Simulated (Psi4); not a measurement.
# C3H3N (acrylonitrile): B3LYP/6-311+G(d,p)

What is the vertical ionisation energy of C3H3N (acrylonitrile) at B3LYP/6-311+G**? 

The results are computed with Psi4 1.11.

**Experimental background.**

NIST CCCBDB quotes, for the gas: dipole moment 3.87 D.

How close the calculation comes is told below.

### 1 The structure to begin with

C3H3N: 7 atoms, total charge 0, spin state singlet. SMILES: `C=CC#N`. The coordinates come from a PBE0-D4/def2-TZVP relaxation.

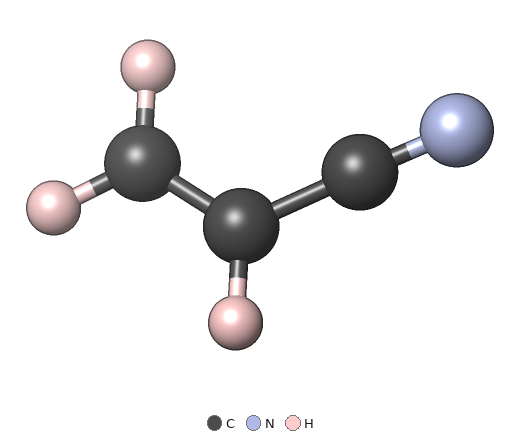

The structure, seen from a chosen angle (carbon dark grey, nitrogen light blue, hydrogen pink).

### 2 The energy at B3LYP/6-311+G(d,p)

run.py

```python
import psi4

psi4.set_memory('2200 MB')
psi4.set_num_threads(1)
psi4.core.set_output_file('psi4.out', False)

mol = psi4.geometry("""
0 1
C
C 1 1.329182
C 2 1.423464 1 122.7037
N 3 1.151856 1 153.54889 2 -179.99874
H 1 1.083081 2 121.57348 3 -0.00474
H 1 1.082677 5 117.85583 2 -179.99975
H 2 1.084973 1 121.46456 6 -0.00185
symmetry c1
no_reorient
no_com
""")

psi4.set_options(dict(puream=True, e_convergence=1e-09, d_convergence=1e-08, scf_type='pk', dft_radial_points=99, dft_spherical_points=590))

result = psi4.energy('b3lyp/6-311+G**')
print(f'b3lyp/6-311+G** energy: {result:.10f} Eh')
```

On the command line:

```bash
$ python run.py
```

psi4.out:

```text
=> Loading Basis Set <=

    Name: 6-311+G**
    Role: ORBITAL
    Keyword: BASIS

         ---------------------------------------------------------
                                   SCF
                              RKS Reference
                        1 Threads,   2098 MiB Core
         ---------------------------------------------------------

  ==> Geometry <==

    Molecular point group: c1
    Full point group: C1

    Geometry (in Angstrom), charge = 0, multiplicity = 1:

       Center              X                  Y                   Z               Mass
    ------------   -----------------  -----------------  -----------------  -----------------
         C           -0.000001919396     0.822294605417    -1.513865545801    12.000000000000
         C           -0.000001919396     0.822294605417    -0.184683545801    12.000000000000
         C           -0.000001919396    -0.375516035126     0.584406454587    12.000000000000
         N            0.000009363731    -1.332368764428     1.225659212114    14.003074004430
         H            0.000074418578    -0.100457234832    -2.080957679453     1.007825032230
         H           -0.000083214634     1.754482008048    -2.064516184680     1.007825032230
         H           -0.000052745157     1.747736635096     0.381640970577     1.007825032230

  Running in c1 symmetry.

  Rotational constants: A =      1.69879  B =      0.16708  C =      0.15212 [cm^-1]
  Rotational constants: A =  50928.51846  B =   5008.81369  C =   4560.30795 [MHz]
  Nuclear repulsion =   90.529370915155454

  Charge       = 0
  Multiplicity = 1
  Electrons    = 28
  Nalpha       = 14
  Nbeta        = 14

  ==> Algorithm <==

  SCF Algorithm Type is PK.
  DIIS enabled.
  MOM disabled.
  Fractional occupation disabled.
  Guess Type is SAD.
  Energy threshold   = 1.00e-09
  Density threshold  = 1.00e-08
  Integral threshold = 1.00e-12

  ==> Primary Basis <==

  Basis Set: 6-311+G**
    Blend: 6-311+G**
    Number of shells: 52
    Number of basis functions: 106
    Number of Cartesian functions: 110
    Spherical Harmonics?: true
    Max angular momentum: 2

  ==> DFT Potential <==

   => LibXC <=

    Version 7.1.2

   => Composite Functional: B3LYP <=

    B3LYP Hyb-GGA Exchange-Correlation Functional

    Deriv               =              1
    GGA                 =           TRUE
    Meta                =          FALSE

    Exchange Hybrid     =           TRUE
    MP2 Hybrid          =          FALSE

   => Exchange Functionals <=

    0.0800   Slater exchange
    0.7200         Becke 88

   => Exact (HF) Exchange <=

    0.2000               HF

   => Correlation Functionals <=

    0.1900   Vosko, Wilk & Nusair (VWN5_RPA)
    0.8100   Lee, Yang & Parr

   => LibXC Density Thresholds  <==

    XC_HYB_GGA_XC_B3LYP:  1.00E-15

   => Molecular Quadrature <=

    Radial Scheme          =       TREUTLER
    Pruning Scheme         =           NONE
    Nuclear Scheme         =       TREUTLER

    Blocking Scheme        =         OCTREE
    BS radius alpha        =              1
    Pruning alpha          =              1
    Radial Points          =             99
    Spherical Points       =            590
    Total Points           =         393581
    Total Blocks           =           2841
    Max Points             =            256
    Max Functions          =            106
    Weights Tolerance      =       1.00E-15

  ==> Integral Setup <==

  Using in-core PK algorithm.
   Calculation information:
      Number of atoms:                   7
      Number of AO shells:              52
      Number of primitives:             94
      Number of atomic orbitals:       110
      Number of basis functions:       106

      Integral cutoff                 1.00e-12
      Number of threads:                 1

  Performing in-core PK
  Using 32165912 doubles for integral storage.
  We computed 886729 shell quartets total.
  Whereas there are 950131 unique shell quartets.

  ==> DiskJK: Disk-Based J/K Matrices <==

    J tasked:                  Yes
    K tasked:                  Yes
    wK tasked:                  No
    Memory [MiB]:              963
    Schwarz Cutoff:          1E-12

  Cached 50.0% of DFT collocation blocks in 0.510 [GiB].

  Minimum eigenvalue in the overlap matrix is 4.5312841003E-05.
  Reciprocal condition number of the overlap matrix is 5.4505973937E-06.
    Using symmetric orthogonalization.

  ==> Pre-Iterations <==

  SCF Guess: Superposition of Atomic Densities via on-the-fly atomic UHF (no occupation information).

   -------------------------
    Irrep   Nso     Nmo
   -------------------------
     A        106     106
   -------------------------
    Total     106     106
   -------------------------

  ==> Iterations <==

                        Total Energy        Delta E     RMS |[F,P]|

   @RKS iter SAD:  -170.04991990401402   -1.70050e+02   0.00000e+00
   @RKS iter   1:  -170.56991041464332   -5.19991e-01   7.48179e-03 ADIIS/DIIS
   @RKS iter   2:  -170.50150937049045    6.84010e-02   8.10495e-03 ADIIS/DIIS
   @RKS iter   3:  -170.84784209621790   -3.46333e-01   2.68545e-03 ADIIS/DIIS
   @RKS iter   4:  -170.87990414941598   -3.20621e-02   7.41600e-04 ADIIS/DIIS
   @RKS iter   5:  -170.88266732454304   -2.76318e-03   1.42933e-04 ADIIS/DIIS
   @RKS iter   6:  -170.88276919217881   -1.01868e-04   3.20228e-05 DIIS
   @RKS iter   7:  -170.88277326458530   -4.07241e-06   1.51904e-05 DIIS
   @RKS iter   8:  -170.88277464187954   -1.37729e-06   3.55047e-06 DIIS
   @RKS iter   9:  -170.88277471768808   -7.58085e-08   4.00803e-07 DIIS
   @RKS iter  10:  -170.88277471858174   -8.93664e-10   5.92187e-08 DIIS
   @RKS iter  11:  -170.88277471860209   -2.03499e-11   5.09280e-09 DIIS
  Energy and wave function converged.

  ==> Post-Iterations <==

   Electrons on quadrature grid:
      Ntotal   =   27.9999999794 ; deviation = -2.058e-08

    Orbital Energies [Eh]
    ---------------------

    Doubly Occupied:

       1A    -14.325051     2A    -10.235539     3A    -10.220935
       4A    -10.219410     5A     -0.926029     6A     -0.830582
       7A     -0.669115     8A     -0.550212     9A     -0.493822
      10A     -0.425886    11A     -0.394622    12A     -0.376480
      13A     -0.351223    14A     -0.303904

    Virtual:

      15A     -0.072856    16A     -0.010970    17A      0.019812
      18A      0.021037    19A      0.032492    20A      0.051806
      21A      0.068096    22A      0.072830    23A      0.073975
      24A      0.092849    25A      0.094325    26A      0.117459
      27A      0.118791    28A      0.123066    29A      0.148068
      30A      0.180683    31A      0.183256    32A      0.189412
      33A      0.227205    34A      0.238808    35A      0.255462
      36A      0.262407    37A      0.298926    38A      0.325414
      39A      0.411105    40A      0.462173    41A      0.501161
      42A      0.507072    43A      0.534342    44A      0.561530
      45A      0.585979    46A      0.588304    47A      0.652763
      48A      0.675326    49A      0.691278    50A      0.744019
      51A      0.778637    52A      0.816607    53A      0.837966
      54A      0.855984    55A      0.888320    56A      0.927593
      57A      0.994991    58A      1.034452    59A      1.064006
      60A      1.140433    61A      1.263768    62A      1.264953
      63A      1.352266    64A      1.395760    65A      1.447124
      66A      1.495353    67A      1.567534    68A      1.608674
      69A      1.623734    70A      1.722252    71A      1.729185
      72A      1.764386    73A      1.913134    74A      2.021434
      75A      2.068166    76A      2.076088    77A      2.092659
      78A      2.139484    79A      2.143652    80A      2.218779
      81A      2.379346    82A      2.515341    83A      2.551752
      84A      2.581266    85A      2.581754    86A      2.623987
      87A      2.728623    88A      2.761018    89A      2.831892
      90A      2.843287    91A      2.871993    92A      2.957751
      93A      3.018807    94A      3.174226    95A      3.207870
      96A      3.444511    97A      3.659334    98A      3.820195
      99A      3.973118   100A      4.010151   101A      4.081478
     102A      4.580627   103A     23.660924   104A     24.213764
     105A     24.411811   106A     35.859517

    Final Occupation by Irrep:
              A
    DOCC [    14 ]
    NA   [    14 ]
    NB   [    14 ]

  @RKS Final Energy:  -170.88277471860209

   => Energetics <=

    Nuclear Repulsion Energy =             90.5293709151554538
    One-Electron Energy =                -408.0715547161932477
    Two-Electron Energy =                 166.2648554539728991
    DFT Exchange-Correlation Energy =     -19.6054463715371732
    Empirical Dispersion Energy =           0.0000000000000000
    VV10 Nonlocal Energy =                  0.0000000000000000
    Total Energy =                       -170.8827747186020929

Computation Completed

Properties will be evaluated at   0.000000,   0.000000,   0.000000 [a0]

Properties computed using the SCF density matrix

 Multipole Moments:

 ------------------------------------------------------------------------------------
     Multipole            Electronic (a.u.)      Nuclear  (a.u.)        Total (a.u.)
 ------------------------------------------------------------------------------------

 L = 1.  Multiply by 2.5417464519 to convert [e a0] to [Debye]
 Dipole X            :          0.0000361           -0.0000577           -0.0000217
 Dipole Y            :         -1.9574637            3.1929174            1.2354537
 Dipole Z            :          2.5305604           -3.5320384           -1.0014780
 Magnitude           :                                                    1.5903786

 ------------------------------------------------------------------------------------

	total time  =         16 seconds =       0.27 minutes
```

On the terminal:

```text
b3lyp/6-311+G** energy: -170.8827747186 Eh
```

Run time: 18 s. Hardware: 1 thread of Intel Xeon 6975P-C (Granite Rapids), shared host; peak memory 0.99 GiB.

(Part 1 of 2 ends here.)
